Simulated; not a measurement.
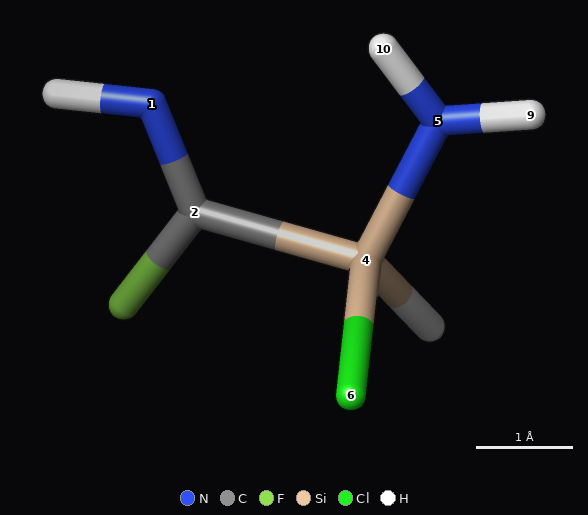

The structure as given in the input (stick view, seen at a tilt; atoms are numbered from 1 in the order of the input). Bond lengths as drawn: Cl–Si 2.06 Å, C–F 1.35 Å, C–N 1.25 Å, C–Si 1.89 Å, H–N 1.01 to 1.02 Å, H–Si 1.48 Å and N–Si 1.69 Å.

**CH$_{4}$ClFN$_{2}$Si: molecular dynamics (part 1 of 2)**

System: CH$_{4}$ClFN$_{2}$Si.
Method: RKS r2SCAN-d3bj/def2-SVP.

The geometry comes from this level: PBE0-D4/def2-TZVP. Figures and captions count atoms from 1; the log counts them from 0 in places.

### Output
```
Warning: the engine holds no damping parameters fitted to this dispersion correction and functional, so the run takes those fitted to r2scan beside the three-body term, which d3bj leaves out (hamiltonian.dispersion, under Limitations)
Functional definition: r2SCAN
  name "r2SCAN"
  cite "Furness, Kaplan, Ning, Perdew & Sun, J. Phys. Chem. Lett. 11, 8208 (2020) doi:10.1021/acs.jpclett.0c02405"
  cite "Furness, Kaplan, Ning, Perdew & Sun, J. Phys. Chem. Lett. 11, 9248 (2020) doi:10.1021/acs.jpclett.0c03077"
  parent r2scan
  parameter k0 = 0.174
  parameter k1 = 0.065
  parameter a1 = 4.9479
  exchange = r2scan_x(k0 = k0, k1 = k1, a1 = a1)
  correlation = r2scan_c
1273 factors; their error is unknown
mean field evaluation 1: about -27174.5701 eV, gradient 7.1e1 eV
mean field evaluation 2: about -27144.5592 eV, gradient 1.3e2 eV
mean field evaluation 4: about -27184.4534 eV, gradient 1.2e1 eV
mean field evaluation 8: about -27184.7702 eV, gradient 2.3e-1 eV
mean field evaluation 16: about -27184.6774 eV, gradient 9.9e-4 eV
mean field -27184.67741350 eV, -999.0184685101 hartree, gradient 1.7e-5 eV, S^2 0.000000; 0 other end points of the search recorded, 0 dependent functions left out
the calculation of the forces begins
reference -27184.67742224 eV, -999.0184688310 hartree; 32, 32 occupied and 80, 80 virtual orbitals, 1273 factors
md step     0: t =     0.00 fs  T =   630.0 K  F+E_penalty+E_count = -27184.75034556 eV  E_kin = 0.814338 eV  (30 SCF iters)
these checks for a lower state are left out or cut short: starts, cluster_reference, orbital_swaps, neighbouring_geometries, increment
1273 factors; their error is unknown
mean field -27184.64989107 eV, -999.0174570795 hartree, gradient 1.8e-5 eV, S^2 0.000000; 0 other end points of the search recorded, 0 dependent functions left out
the calculation of the forces begins
reference -27184.64989986 eV, -999.0174574024 hartree; 32, 32 occupied and 80, 80 virtual orbitals, 1273 factors
md step     1: t =     1.00 fs  T =   624.4 K  F+E_penalty+E_count = -27184.72268534 eV  E_kin = 0.807159 eV  (31 SCF iters, 3 dispersion substeps)
[... from here on the SCF iterations and repeated set-up lines of each step are left out, up to the last step ...]
md step     2: t =     2.00 fs  T =   533.2 K  F+E_penalty+E_count = -27184.62743704 eV  E_kin = 0.689190 eV  (31 SCF iters, 3 dispersion substeps)
md step     3: t =     3.00 fs  T =   455.6 K  F+E_penalty+E_count = -27184.52912893 eV  E_kin = 0.588938 eV  (31 SCF iters, 3 dispersion substeps)
md step     4: t =     4.00 fs  T =   436.9 K  F+E_penalty+E_count = -27184.47262435 eV  E_kin = 0.564779 eV  (32 SCF iters, 3 dispersion substeps)
md step     5: t =     5.00 fs  T =   428.4 K  F+E_penalty+E_count = -27184.44902062 eV  E_kin = 0.553694 eV  (31 SCF iters, 3 dispersion substeps)
md step     6: t =     6.00 fs  T =   409.9 K  F+E_penalty+E_count = -27184.43171403 eV  E_kin = 0.529877 eV  (31 SCF iters, 3 dispersion substeps)
md step     7: t =     7.00 fs  T =   369.3 K  F+E_penalty+E_count = -27184.38569194 eV  E_kin = 0.477357 eV  (32 SCF iters, 3 dispersion substeps)
md step     8: t =     8.00 fs  T =   333.4 K  F+E_penalty+E_count = -27184.35753724 eV  E_kin = 0.430967 eV  (32 SCF iters, 3 dispersion substeps)
md step     9: t =     9.00 fs  T =   428.3 K  F+E_penalty+E_count = -27184.42240626 eV  E_kin = 0.553619 eV  (31 SCF iters, 3 dispersion substeps)
md step    10: t =    10.00 fs  T =   480.0 K  F+E_penalty+E_count = -27184.49274455 eV  E_kin = 0.620512 eV  (31 SCF iters, 3 dispersion substeps)
md step    11: t =    11.00 fs  T =   495.0 K  F+E_penalty+E_count = -27184.49877799 eV  E_kin = 0.639866 eV  (31 SCF iters, 3 dispersion substeps)
md step    12: t =    12.00 fs  T =   464.3 K  F+E_penalty+E_count = -27184.46965078 eV  E_kin = 0.600097 eV  (31 SCF iters, 3 dispersion substeps)
md step    13: t =    13.00 fs  T =   418.8 K  F+E_penalty+E_count = -27184.45618439 eV  E_kin = 0.541363 eV  (33 SCF iters, 3 dispersion substeps)
md step    14: t =    14.00 fs  T =   451.5 K  F+E_penalty+E_count = -27184.48954721 eV  E_kin = 0.583613 eV  (32 SCF iters, 3 dispersion substeps)
md step    15: t =    15.00 fs  T =   453.2 K  F+E_penalty+E_count = -27184.53219474 eV  E_kin = 0.585827 eV  (33 SCF iters, 3 dispersion substeps)
md step    16: t =    16.00 fs  T =   383.3 K  F+E_penalty+E_count = -27184.51738162 eV  E_kin = 0.495476 eV  (32 SCF iters, 3 dispersion substeps)
md step    17: t =    17.00 fs  T =   426.9 K  F+E_penalty+E_count = -27184.47891937 eV  E_kin = 0.551822 eV  (31 SCF iters, 3 dispersion substeps)
md step    18: t =    18.00 fs  T =   431.4 K  F+E_penalty+E_count = -27184.46592875 eV  E_kin = 0.557590 eV  (32 SCF iters, 3 dispersion substeps)
md step    19: t =    19.00 fs  T =   440.9 K  F+E_penalty+E_count = -27184.46624241 eV  E_kin = 0.569957 eV  (33 SCF iters, 3 dispersion substeps)
md step    20: t =    20.00 fs  T =   405.6 K  F+E_penalty+E_count = -27184.45638500 eV  E_kin = 0.524232 eV  (32 SCF iters, 3 dispersion substeps)
md step    21: t =    21.00 fs  T =   374.7 K  F+E_penalty+E_count = -27184.42003402 eV  E_kin = 0.484308 eV  (31 SCF iters, 3 dispersion substeps)
md step    22: t =    22.00 fs  T =   384.5 K  F+E_penalty+E_count = -27184.38442049 eV  E_kin = 0.496989 eV  (32 SCF iters, 3 dispersion substeps)
md step    23: t =    23.00 fs  T =   389.7 K  F+E_penalty+E_count = -27184.37833793 eV  E_kin = 0.503680 eV  (33 SCF iters, 3 dispersion substeps)
md step    24: t =    24.00 fs  T =   441.9 K  F+E_penalty+E_count = -27184.39636792 eV  E_kin = 0.571166 eV  (33 SCF iters, 3 dispersion substeps)
md step    25: t =    25.00 fs  T =   421.9 K  F+E_penalty+E_count = -27184.39130187 eV  E_kin = 0.545330 eV  (33 SCF iters, 3 dispersion substeps)
md step    26: t =    26.00 fs  T =   380.2 K  F+E_penalty+E_count = -27184.34055088 eV  E_kin = 0.491392 eV  (32 SCF iters, 3 dispersion substeps)
md step    27: t =    27.00 fs  T =   348.8 K  F+E_penalty+E_count = -27184.29291342 eV  E_kin = 0.450856 eV  (31 SCF iters, 3 dispersion substeps)
md step    28: t =    28.00 fs  T =   336.9 K  F+E_penalty+E_count = -27184.30433056 eV  E_kin = 0.435514 eV  (32 SCF iters, 3 dispersion substeps)
md step    29: t =    29.00 fs  T =   341.8 K  F+E_penalty+E_count = -27184.36696048 eV  E_kin = 0.441749 eV  (32 SCF iters, 3 dispersion substeps)
these checks for a lower state are left out or cut short: starts, cluster_reference, orbital_swaps, neighbouring_geometries, increment
1273 factors; their error is unknown
mean field -27184.33065003 eV, -999.0057251875 hartree, gradient 2.1e-5 eV, S^2 0.000000; 0 other end points of the search recorded, 0 dependent functions left out
the calculation of the forces begins
reference -27184.33065872 eV, -999.0057255069 hartree; 32, 32 occupied and 80, 80 virtual orbitals, 1273 factors
1273 factors; their error is unknown
mean field evaluation 256: about -27174.4951 eV, gradient 7.0e1 eV
mean field -27184.33065003 eV, -999.0057251875 hartree, gradient 2.3e-5 eV, S^2 0.000000; 1 other end points of the search recorded, 0 dependent functions left out
the calculation of the forces begins
reference -27184.33065872 eV, -999.0057255069 hartree; 32, 32 occupied and 80, 80 virtual orbitals, 1273 factors
md step    30: t =    30.00 fs  T =   362.2 K  F+E_penalty+E_count = -27184.40283335 eV  E_kin = 0.468179 eV  (33 SCF iters, 3 dispersion substeps)
```

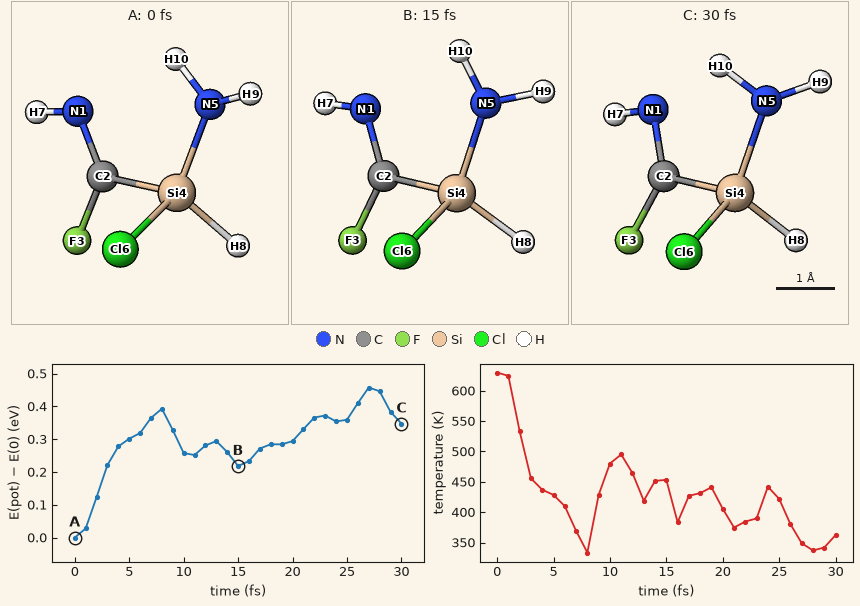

Frames of the molecular dynamics (ball-and-stick, seen at a tilt) above the curves, on which the letters mark them. The trajectory kept here has 31 frames over 30 fs. The temperature starts at 630 K, ranges from 333 to 630 K and averages 395 K over the second half. The potential energy ends 0.348 eV above its first value. After an unweighted best fit of the last frame on the first, the root-mean-square displacement is 0.34 Å, and H9 has moved furthest (0.68 Å).

```
Total energy: -27184.40284204 eV, -999.0083781949 hartree
Atom 0 at     1.383915    -1.305837    -0.105051 Å, force    -0.636624     0.573487    -1.262367 eV/Å
Atom 1 at     0.505738    -0.741083    -0.844366 Å, force     1.196896    -1.393623    -0.541888 eV/Å
Atom 2 at     0.384423    -1.141780    -2.194762 Å, force    -0.072117     0.739515     1.308903 eV/Å
Atom 3 at    -0.786986     0.446147    -0.125394 Å, force     0.195610    -0.057775     1.297026 eV/Å
Atom 4 at    -0.318955     0.632115     1.553587 Å, force    -0.185631     0.426403    -2.508936 eV/Å
Atom 5 at    -0.817163     2.240271    -1.178202 Å, force     0.086816    -0.275323     0.051001 eV/Å
Atom 6 at     1.936850    -1.969106    -0.691110 Å, force    -0.263202     0.237312     0.374250 eV/Å
Atom 7 at    -2.078133    -0.245948    -0.285073 Å, force    -0.271110     0.093111     0.042586 eV/Å
Atom 8 at    -0.860099     0.290843     2.331567 Å, force     0.315947    -0.027856     0.324206 eV/Å
Atom 9 at     0.691375     0.786196     1.595709 Å, force    -0.366584    -0.315252     0.915221 eV/Å
Dipole moment:     0.007741    -0.185571     0.339053 e Å
```

### Trajectory as extended XYZ (Å, eV, eV/Å), 20 of the 31 frames kept, from step=0 to step=30
```
10
Properties=species:S:1:pos:R:3:forces:R:3 step=0 time_fs=0.0 energy=-27184.75035 temperature=630.0
N     1.5367   -1.0571   -0.1977    0.4595  -0.0031   0.6394
C     0.5278   -0.7065   -0.8419   -0.4805   0.1577  -0.1734
F     0.3145   -1.0914   -2.1226   -0.0888  -0.0403  -0.2927
Si   -0.7932    0.4401   -0.1147   -0.0955  -0.3321  -0.1851
N    -0.4363    0.4933    1.5320   -0.0699  -0.1144   0.0794
Cl   -0.6240    2.2146   -1.1504    0.0482   0.4182  -0.2470
H     2.1700   -1.6483   -0.7385    0.1651  -0.1685  -0.1762
H    -2.1630   -0.0374   -0.3851   -0.1211  -0.0513  -0.0374
H    -0.9609    1.0325    2.1989   -0.1876   0.2024   0.2896
H     0.5116    0.3090    1.8231    0.3706  -0.0686   0.1033
10
Properties=species:S:1:pos:R:3:forces:R:3 step=2 time_fs=2.0 energy=-27184.62744 temperature=533.2
N     1.5311   -1.0722   -0.1948    1.7520  -0.6115   0.4329
C     0.5265   -0.7073   -0.8332   -0.0345  -0.4868  -0.8887
F     0.3232   -1.1003   -2.1250   -0.1765   0.1585  -0.1259
Si   -0.7911    0.4349   -0.1156   -0.4140  -0.1633  -0.2364
N    -0.4111    0.5028    1.5274   -1.6377   0.5958   0.4406
Cl   -0.6374    2.2259   -1.1511    0.0686   0.2072  -0.1644
H     2.2730   -1.6619   -0.6878   -1.4389   0.8385   0.4148
H    -2.1966   -0.0151   -0.3883    0.3276   0.0064   0.1057
H    -1.0735    0.9923    2.1675    1.1884  -0.5968  -0.4024
H     0.5323    0.3180    1.8213    0.3650   0.0520   0.4238
10
Properties=species:S:1:pos:R:3:forces:R:3 step=3 time_fs=3.0 energy=-27184.52913 temperature=455.6
N     1.5296   -1.0802   -0.1926    1.8483  -0.5608   0.4813
C     0.5253   -0.7084   -0.8298    0.2489  -0.7579  -1.0847
F     0.3276   -1.1037   -2.1275   -0.2040   0.2373  -0.0284
Si   -0.7913    0.4325   -0.1152   -0.5007  -0.0815  -0.2847
N    -0.3993    0.5080    1.5254   -2.0166   0.6564   0.3764
Cl   -0.6443    2.2302   -1.1523    0.0766   0.1130  -0.1261
H     2.3051   -1.6632   -0.6595   -1.7818   0.9672   0.4026
H    -2.2119   -0.0048   -0.3887    0.5021   0.0176   0.1678
H    -1.1164    0.9666    2.1453    1.6279  -0.6987  -0.4070
H     0.5462    0.3214    1.8191    0.1993   0.1075   0.5027
10
Properties=species:S:1:pos:R:3:forces:R:3 step=5 time_fs=5.0 energy=-27184.44902 temperature=428.4
N     1.5266   -1.0970   -0.1861    0.8034   0.2626   0.7906
C     0.5220   -0.7121   -0.8270    0.8725  -1.1955  -1.1233
F     0.3363   -1.1098   -2.1340   -0.2207   0.3520   0.1443
Si   -0.7931    0.4273   -0.1136   -0.4083   0.1081  -0.3240
N    -0.3790    0.5190    1.5244   -1.4280   0.2194  -0.1963
Cl   -0.6589    2.2368   -1.1554    0.0856  -0.0645  -0.0532
H     2.3233   -1.6456   -0.5958   -1.3386   0.4688  -0.1150
H    -2.2284    0.0100   -0.3814    0.6254  -0.0077   0.2406
H    -1.1634    0.8900    2.0980    1.5502  -0.3627   0.2340
H     0.5807    0.3369    1.8254   -0.5415   0.2194   0.4022
10
Properties=species:S:1:pos:R:3:forces:R:3 step=6 time_fs=6.0 energy=-27184.43171 temperature=409.9
N     1.5251   -1.1054   -0.1816   -0.5356   1.1236   1.0966
C     0.5199   -0.7142   -0.8275    1.2251  -1.3745  -0.9782
F     0.3410   -1.1120   -2.1378   -0.2157   0.3857   0.2109
Si   -0.7948    0.4251   -0.1136   -0.2591   0.2218  -0.2886
N    -0.3710    0.5247    1.5239   -1.2447   0.0579  -0.5587
Cl   -0.6666    2.2404   -1.1575    0.0839  -0.1534  -0.0204
H     2.3088   -1.6297   -0.5634   -0.3612  -0.2368  -0.6550
H    -2.2300    0.0138   -0.3694    0.5765  -0.0359   0.2347
H    -1.1736    0.8477    2.0832    1.2984  -0.1727   0.5550
H     0.5878    0.3518    1.8314   -0.5676   0.1842   0.4035
10
Properties=species:S:1:pos:R:3:forces:R:3 step=8 time_fs=8.0 energy=-27184.35754 temperature=333.4
N     1.5185   -1.1192   -0.1741   -2.9200   2.6358   1.8308
C     0.5179   -0.7197   -0.8291    1.4543  -1.4490  -0.7704
F     0.3486   -1.1134   -2.1423   -0.2053   0.3873   0.2263
Si   -0.7977    0.4224   -0.1146    0.2235   0.4479  -0.1600
N    -0.3589    0.5351    1.5209   -0.6920  -0.1629  -1.0719
Cl   -0.6819    2.2450   -1.1635    0.0790  -0.2912   0.0229
H     2.2724   -1.6147   -0.5188    1.7484  -1.6452  -1.6436
H    -2.2208    0.0213   -0.3284    0.2627  -0.1404   0.1532
H    -1.1671    0.7654    2.0759    0.4406   0.1553   1.1094
H     0.5886    0.3979    1.8628   -0.3912   0.0624   0.3031
```

Timing: the run behind this (10 atoms in its input) needed 30 s of wall time on 4 threads of Intel Xeon 6975P-C. Command: `dft run in.yaml --threads 4 --pin off --events-out ev --progress --plain --max-ram 10444MiB`. The host was shared, so the time is rough. The program was a development build.
